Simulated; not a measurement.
# Pt: a strain scan and further scans, part 2 of 2

The task, for Pt: strain the cell along the Voigt pattern (0, 0, 0, 0, 0, 1) and strain the cell in the xy plane and along z independently.

DFT LDA, scalar-relativistic, plane waves, PAW.

### Step 12. p = -0.050, q = 0.000

The COD entry's cell or inner coordinates are ideal or old and differ from later refinements, so a difference from it is no clean test against experiment.

The input, input.yaml:

```yaml
crystal:
  lattice:
    - [0.0, 1.860005, 1.9579]
    - [1.860005, 0.0, 1.9579]
    - [1.860005, 1.860005, 0.0]
  atoms:
    - { symbol: Pt, position: [0.0, 0.0, 0.0] }
basis:
  ecutwfc: 420
kpoints:
  mp_grid: { grid: [20, 20, 20] }
hamiltonian:
  xc: lda
scf:
  occupations: { method: gaussian, width: 0.15 }
output:
  forces: true
  stress: true
  eigenvalues: true
  write_density: true
  write_potential: true
  elf: true
  volumetric_format: npy
```

Started as:

```sh
> dft run input.yaml --threads 1 --pin off --max-ram 1228MiB --backend cpu --events-out ev --progress --plain --runs-dir out
```

Log, shortened:

```text
[...]
SCF converged after 6 iterations
Free energy (F): -12244.870600 eV
[...]
E sigma→0 (E₀):  -12244.862238 eV
Entropy (-TS):   -0.016724 eV (-16.724 meV/atom)
Fermi energy:    26.561430 eV
[...]
--- Forces (eV/Å), atoms counted from 1 ---
  atom   1  Pt    -0.00000000    -0.00000000     0.00000000
[...]
--- Stress (GPa, compression-positive) ---
       36.714749       0.000000       0.000000
        0.000000      36.714749      -0.000000
        0.000000      -0.000000      27.201377
  P = ⅓ Tr σ = 33.5436 GPa (335.436 kbar)
--- Band table (eV; the first three rows and the last of 641) ---
  k-point 0: bands = ["-72.4849", "-26.3056", "-26.2891", "-26.2891", "15.0126", "21.5568", "22.2792", "22.2792", "24.1657", "25.0512", "40.8885", "45.3355", "46.8611"]
[...]
```

It took 15 s on 1 thread of an Arm CPU, shared host; peak memory 0.36 GiB.

Axes a, b and c in the maps are those of this run's conventional cell (a, b, c = 2.630, 2.630, 3.916 Å).

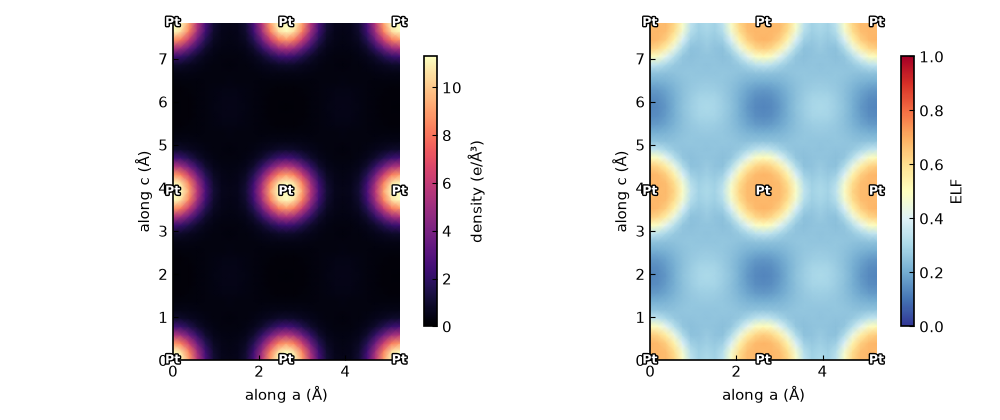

Density (left) and ELF (right) in a lattice plane of the grid's cell (edges 2.63 and 3.92 Å, at 0.000 of the third edge), which holds Pt. Only atoms in the plane are labelled. Both are smooth fields of the valence electrons: close to the nuclei they are not physical.

### Step 13. Point p = -0.050, q = 0.050

The input, input.yaml:

```yaml
crystal:
  lattice:
    - [0.0, 1.860005, 2.055795]
    - [1.860005, 0.0, 2.055795]
    - [1.860005, 1.860005, 0.0]
  atoms:
    - { symbol: Pt, position: [0.0, 0.0, 0.0] }
basis:
  ecutwfc: 420
kpoints:
  mp_grid: { grid: [20, 20, 20] }
hamiltonian:
  xc: lda
scf:
  occupations: { method: gaussian, width: 0.15 }
output:
  forces: true
  stress: true
  eigenvalues: true
```

Started as:

```sh
> dft run input.yaml --threads 1 --pin off --max-ram 1228MiB --backend cpu --events-out ev --progress --plain --runs-dir out
```

Log, shortened:

```text
[...]
SCF converged after 6 iterations
Free energy (F): -12244.932566 eV
[...]
E sigma→0 (E₀):  -12244.923608 eV
Entropy (-TS):   -0.017917 eV (-17.917 meV/atom)
Fermi energy:    24.869816 eV
[...]
--- Forces (eV/Å), atoms counted from 1 ---
  atom   1  Pt     0.00000000    -0.00000000     0.00000000
[...]
--- Stress (GPa, compression-positive) ---
       19.585202       0.000000       0.000000
        0.000000      19.585202       0.000000
        0.000000       0.000000       3.481798
  P = ⅓ Tr σ = 14.2174 GPa (142.174 kbar)
--- Band table (eV; the first three rows and the last of 641) ---
  k-point 0: bands = ["-73.9306", "-27.7899", "-27.7686", "-27.7686", "13.9470", "19.8610", "21.2270", "21.2270", "22.2482", "23.8763", "39.5426", "42.8611", "45.5209"]
[...]
```

Wall time 11 s (1 thread of an Arm CPU, shared host); peak memory 0.38 GiB.

### Step 14. At p = 0.000, q = -0.050

input.yaml, as its differences from that of step 13:

```diff
@@ -2,5 +2,5 @@
   lattice:
-    - [0.0, 1.860005, 2.055795]
-    - [1.860005, 0.0, 2.055795]
-    - [1.860005, 1.860005, 0.0]
+    - [0.0, 1.9579, 1.860005]
+    - [1.9579, 0.0, 1.860005]
+    - [1.9579, 1.9579, 0.0]
   atoms:
```

Started as:

```sh
> dft run input.yaml --threads 1 --pin off --max-ram 1228MiB --backend cpu --events-out ev --progress --plain --runs-dir out
```

Log, shortened:

```text
[...]
SCF converged after 6 iterations
Free energy (F): -12244.972548 eV
[...]
E sigma→0 (E₀):  -12244.963761 eV
Entropy (-TS):   -0.017573 eV (-17.573 meV/atom)
Fermi energy:    24.826147 eV
[...]
--- Forces (eV/Å), atoms counted from 1 ---
  atom   1  Pt    -0.00000000     0.00000000    -0.00000000
[...]
--- Stress (GPa, compression-positive) ---
       10.288298       0.000000      -0.000000
        0.000000      10.288298      -0.000000
       -0.000000      -0.000000      15.282732
  P = ⅓ Tr σ = 11.9531 GPa (119.531 kbar)
--- Band table (eV; the first three rows and the last of 641) ---
  k-point 0: bands = ["-74.0111", "-27.8622", "-27.8622", "-27.8559", "13.8902", "20.4524", "20.4524", "21.0850", "22.6504", "23.4029", "39.3443", "44.0141", "44.0141"]
[...]
```

It took 11 s on 1 thread of an Arm CPU, shared host; peak memory 0.38 GiB.

### Step 15. Variant: xc_grid 3, chi_scale 0.1, preconditioner kerker_dos

input.yaml, as its differences from that of step 14:

```diff
@@ -9,2 +9,3 @@
   ecutwfc: 420
+  xc_grid: 3
 kpoints:
@@ -15,5 +16,7 @@
   occupations: { method: gaussian, width: 0.15 }
+  initial_density: { chi_scale: 0.1 }
+  mixing: { preconditioner: kerker_dos }
 output:
   forces: true
+  eigenvalues: true
   stress: true
-  eigenvalues: true
```

Started as:

```sh
> dft run input.yaml --threads 1 --pin off --max-ram 1228MiB --backend cpu --events-out ev --progress --plain --runs-dir out
```

Log, shortened:

```text
Warning: RAYON_NUM_THREADS=1 ignored (pool sized by the plan → 1); use --threads N
[...]
Pseudopotentials: kind: paw
Pseudopotential: Pt, paw, valence charge 18, recommended cutoff 420 eV (normal), Pt.paw
Functional definition: SPW92
[...]
Crystal: 1 atoms, lattice volume = 14.260 Å³
Basis set: ecut = 420 eV, 275 PW (Γ), exchange–correlation on 60×60×60 points (27 copies of the dense FFT grid, shifted against one another)
Bands: 13, of which v1, the nominal top of the filled ones, is band 9 counted from 1 (8 counted from 0)
Symmetry: 16 space group operations
Space group: I4/mmm (ITA 139), of the structure as read, at distance tolerance 2.4e-5 Å
k-points: 641 of 8000
[...]
SCF iter   1: F=—  HF=-12245.381118 eV  |F-HF|=—  |Δ(HF+E_count)|=         —  Δρ=9.55e-2  dr2=1.15e0  ethr=3.10e-3  ⟨swp⟩=5.0  Hψ=43194  notcnv=0
[...]
SCF iter   9: F=-12244.972548 eV  HF=-12244.972548 eV  |F-HF|=6.93e-10  |Δ(HF+E_count)|=   1.23e-8  Δρ=8.59e-6  dr2=3.68e-9  ethr=5.56e-10  ⟨swp⟩=4.0  Hψ=25789  notcnv=0
[...]
SCF converged after 9 iterations
Free energy (F): -12244.972548 eV
[...]
E sigma→0 (E₀):  -12244.963762 eV
Entropy (-TS):   -0.017573 eV (-17.573 meV/atom)
Fermi energy:    24.826135 eV
[...]
--- Forces (eV/Å), atoms counted from 1 ---
  atom   1  Pt    -0.00000000    -0.00000000    -0.00000000
[...]
--- Stress (GPa, compression-positive) ---
       10.288165       0.000000      -0.000000
        0.000000      10.288165      -0.000000
       -0.000000      -0.000000      15.282818
  P = ⅓ Tr σ = 11.9530 GPa (119.530 kbar)
--- Band table (eV; the first three rows and the last of 641) ---
  k-point 0: bands = ["-74.0112", "-27.8622", "-27.8622", "-27.8559", "13.8902", "20.4523", "20.4523", "21.0850", "22.6504", "23.4029", "39.3443", "44.0141", "44.0141"]
[...]
```

Run time: 13 s. Hardware: 1 thread of an Arm CPU, shared host; peak memory 0.36 GiB.

| run | ending | energy change | pressure (GPa) | gap (eV) | force (eV/Å) | cycles | time |
| --- | --- | --- | --- | --- | --- | --- | --- |
| step 14 | converged | 0 | 12.0 | 0.00 | 0.00 | 6 | 11 s |
| variant | converged | 0.0 meV/atom | 12.0 | 0.00 | 0.00 | 9 | 13 s |

Changing the numerical grids, start and mixing hardly moves the energy: 0.0 meV/atom.

### Step 16. At p = 0.000, q = 0.050

input.yaml, as its differences from that of step 14:

```diff
@@ -2,4 +2,4 @@
   lattice:
-    - [0.0, 1.9579, 1.860005]
-    - [1.9579, 0.0, 1.860005]
+    - [0.0, 1.9579, 2.055795]
+    - [1.9579, 0.0, 2.055795]
     - [1.9579, 1.9579, 0.0]
```

Started as:

```sh
> dft run input.yaml --threads 1 --pin off --max-ram 1228MiB --backend cpu --events-out ev --progress --plain --runs-dir out
```

Log, shortened:

```text
Warning: RAYON_NUM_THREADS=1 ignored (pool sized by the plan → 1); use --threads N
[...]
Pseudopotentials: kind: paw
Pseudopotential: Pt, paw, valence charge 18, recommended cutoff 420 eV (normal), Pt.paw
Functional definition: SPW92
[...]
Crystal: 1 atoms, lattice volume = 15.761 Å³
Basis set: ecut = 420 eV, 315 PW (Γ)
Bands: 13, of which v1, the nominal top of the filled ones, is band 9 counted from 1 (8 counted from 0)
Symmetry: 16 space group operations
Space group: I4/mmm (ITA 139), of the structure as read, at distance tolerance 2.5e-5 Å
k-points: 641 of 8000
[...]
SCF iter   1: F=—  HF=-12244.936337 eV  |F-HF|=—  |Δ(HF+E_count)|=         —  Δρ=6.96e-3  dr2=3.47e-3  ethr=1.77e-3  ⟨swp⟩=5.0  Hψ=45122  notcnv=0
[...]
SCF iter   6: F=-12244.935177 eV  HF=-12244.935177 eV  |F-HF|=2.55e-11  |Δ(HF+E_count)|=  6.84e-10  Δρ=8.56e-7  dr2=3.81e-11  ethr=9.31e-12  ⟨swp⟩=1.1  Hψ=25141  notcnv=0
[...]
SCF converged after 6 iterations
Free energy (F): -12244.935177 eV
[...]
E sigma→0 (E₀):  -12244.924440 eV
Entropy (-TS):   -0.021473 eV (-21.473 meV/atom)
Fermi energy:    21.691895 eV
[...]
--- Forces (eV/Å), atoms counted from 1 ---
  atom   1  Pt     0.00000000    -0.00000000     0.00000000
[...]
--- Stress (GPa, compression-positive) ---
      -15.004004       0.000000      -0.000000
        0.000000     -15.004004      -0.000000
       -0.000000      -0.000000     -19.658384
  P = ⅓ Tr σ = -16.5555 GPa (-165.555 kbar)
--- Band table (eV; the first three rows and the last of 641) ---
  k-point 0: bands = ["-76.7776", "-30.6884", "-30.6837", "-30.6837", "11.8818", "17.7749", "18.3400", "18.3400", "19.8379", "20.4953", "36.4799", "40.3489", "41.4589"]
[...]
```

It took 12 s on 1 thread of an Arm CPU, shared host; peak memory 0.38 GiB.

### Step 17. p = 0.050, q = -0.050

input.yaml, as its differences from that of step 16:

```diff
@@ -2,5 +2,5 @@
   lattice:
-    - [0.0, 1.9579, 2.055795]
-    - [1.9579, 0.0, 2.055795]
-    - [1.9579, 1.9579, 0.0]
+    - [0.0, 2.055795, 1.860005]
+    - [2.055795, 0.0, 1.860005]
+    - [2.055795, 2.055795, 0.0]
   atoms:
```

Started as:

```sh
> dft run input.yaml --threads 1 --pin off --max-ram 1228MiB --backend cpu --events-out ev --progress --plain --runs-dir out
```

Log, shortened:

```text
[...]
SCF converged after 6 iterations
Free energy (F): -12244.926802 eV
[...]
E sigma→0 (E₀):  -12244.916912 eV
Entropy (-TS):   -0.019781 eV (-19.781 meV/atom)
Fermi energy:    21.729856 eV
[...]
--- Forces (eV/Å), atoms counted from 1 ---
  atom   1  Pt    -0.00000000     0.00000000    -0.00000000
[...]
--- Stress (GPa, compression-positive) ---
      -17.291474       0.000000      -0.000000
        0.000000     -17.291474      -0.000000
        0.000000      -0.000000     -12.223412
  P = ⅓ Tr σ = -15.6021 GPa (-156.021 kbar)
--- Band table (eV; the first three rows and the last of 641) ---
  k-point 0: bands = ["-76.7052", "-30.6124", "-30.6108", "-30.6108", "11.9312", "17.9078", "17.9078", "18.9511", "19.5864", "20.7745", "36.6787", "40.3793", "40.3793"]
[...]
```

Run time: 12 s. Hardware: 1 thread of an Arm CPU, shared host; peak memory 0.38 GiB.

### Step 18. At p = 0.050, q = 0.000

input.yaml, as its differences from that of step 17:

```diff
@@ -2,4 +2,4 @@
   lattice:
-    - [0.0, 2.055795, 1.860005]
-    - [2.055795, 0.0, 1.860005]
+    - [0.0, 2.055795, 1.9579]
+    - [2.055795, 0.0, 1.9579]
     - [2.055795, 2.055795, 0.0]
```

Started as:

```sh
> dft run input.yaml --threads 1 --pin off --max-ram 1228MiB --backend cpu --events-out ev --progress --plain --runs-dir out
```

Log, shortened:

```text
Warning: RAYON_NUM_THREADS=1 ignored (pool sized by the plan → 1); use --threads N
[...]
Pseudopotentials: kind: paw
Pseudopotential: Pt, paw, valence charge 18, recommended cutoff 420 eV (normal), Pt.paw
Functional definition: SPW92
[...]
Crystal: 1 atoms, lattice volume = 16.549 Å³
Basis set: ecut = 420 eV, 323 PW (Γ)
Bands: 13, of which v1, the nominal top of the filled ones, is band 9 counted from 1 (8 counted from 0)
Symmetry: 16 space group operations
Space group: I4/mmm (ITA 139), of the structure as read, at distance tolerance 2.5e-5 Å
k-points: 641 of 8000
[...]
SCF iter   1: F=—  HF=-12244.833188 eV  |F-HF|=—  |Δ(HF+E_count)|=         —  Δρ=7.42e-3  dr2=4.51e-3  ethr=1.77e-3  ⟨swp⟩=5.0  Hψ=44500  notcnv=0
[...]
SCF iter   6: F=-12244.831823 eV  HF=-12244.831823 eV  |F-HF|=4.37e-11  |Δ(HF+E_count)|=  7.35e-10  Δρ=9.87e-7  dr2=6.13e-11  ethr=9.62e-12  ⟨swp⟩=1.1  Hψ=25250  notcnv=0
[...]
SCF converged after 6 iterations
Free energy (F): -12244.831823 eV
[...]
E sigma→0 (E₀):  -12244.820479 eV
Entropy (-TS):   -0.022688 eV (-22.688 meV/atom)
Fermi energy:    20.277452 eV
[...]
--- Forces (eV/Å), atoms counted from 1 ---
  atom   1  Pt     0.00000000     0.00000000     0.00000000
[...]
--- Stress (GPa, compression-positive) ---
      -26.397334       0.000000       0.000000
        0.000000     -26.397334       0.000000
        0.000000       0.000000     -23.912532
  P = ⅓ Tr σ = -25.5691 GPa (-255.691 kbar)
--- Band table (eV; the first three rows and the last of 641) ---
  k-point 0: bands = ["-78.0275", "-31.9586", "-31.9575", "-31.9575", "10.9826", "16.8447", "16.8447", "17.3412", "18.5862", "19.1500", "35.1589", "39.1469", "39.1469"]
[...]
```

Run time: 12 s. Hardware: 1 thread of an Arm CPU, shared host; peak memory 0.39 GiB.

### Step 19. Results of the scan

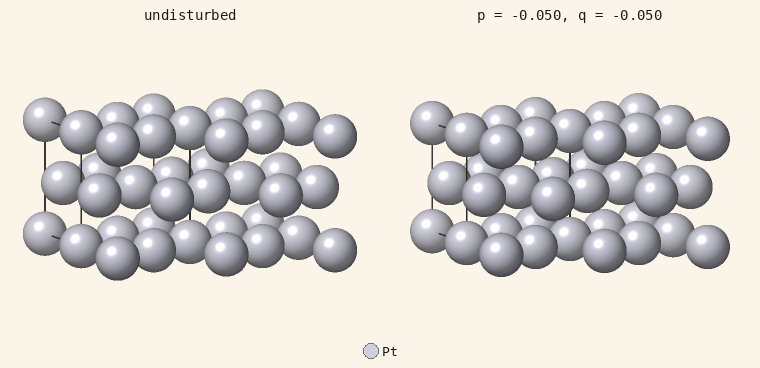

The undisturbed cell and the costliest point of the scan, at one scale, with neighbouring cells.

Energy above the undisturbed cell in meV/atom; points alike by symmetry are filled in, and a dash was not computed:

```
 p \ q  -0.050  -0.025  0.000  0.025  0.050
-0.050   305.9       –  124.1      –   62.2
-0.025       –       –      –      –      –
 0.000    22.2       –    0.0      –   59.6
 0.025       –       –      –      –      –
 0.050    67.9       –  162.9      –      –
```

Pressure in GPa:

```
 p \ q  -0.050  -0.025  0.000  0.025  0.050
-0.050    60.4       –   33.5      –   14.2
-0.025       –       –      –      –      –
 0.000    12.0       –   -4.9      –  -16.6
 0.025       –       –      –      –      –
 0.050   -15.6       –  -25.6      –      –
```

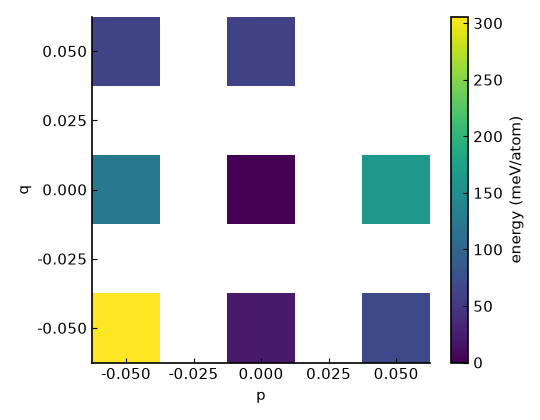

The energy map; blank cells were not computed.

### Step 20. Summary of results

The summary covers parts 1 to 2.

```
                                                                                                         quantity                                        value
                             slope of the stress at ε = 0, from the points at -0.0300, 0 and 0.0450 (strain scan)                                       77 GPa
                                                                       highest point (two-dimensional strain map)  305.9 meV/atom at (p, q) = (-0.050, -0.050)
                                                   lowest point away from the origin (two-dimensional strain map)             22.2 meV/atom at (0.000, -0.050)
step 8, run with basis.precision f64, eigensolver.kind davidson, accuracy high, ecutwfc left out (against step 7)                                 0.0 meV/atom
                          step 15, run with xc_grid 3, chi_scale 0.1, preconditioner kerker_dos (against step 14)                                 0.0 meV/atom
```

What this shows: Strain scan: the slope of the stress at zero strain, 77 GPa, estimates C66 with clamped ions in this Cartesian frame. The step is wide, so higher orders mix in. The reference stands under -4.9 GPa, so this is no zero-stress constant. No sampled point lies below the undisturbed cell. Two-dimensional strain map: no computed point lies below the origin. The runs treat Pt without spin-orbit coupling.
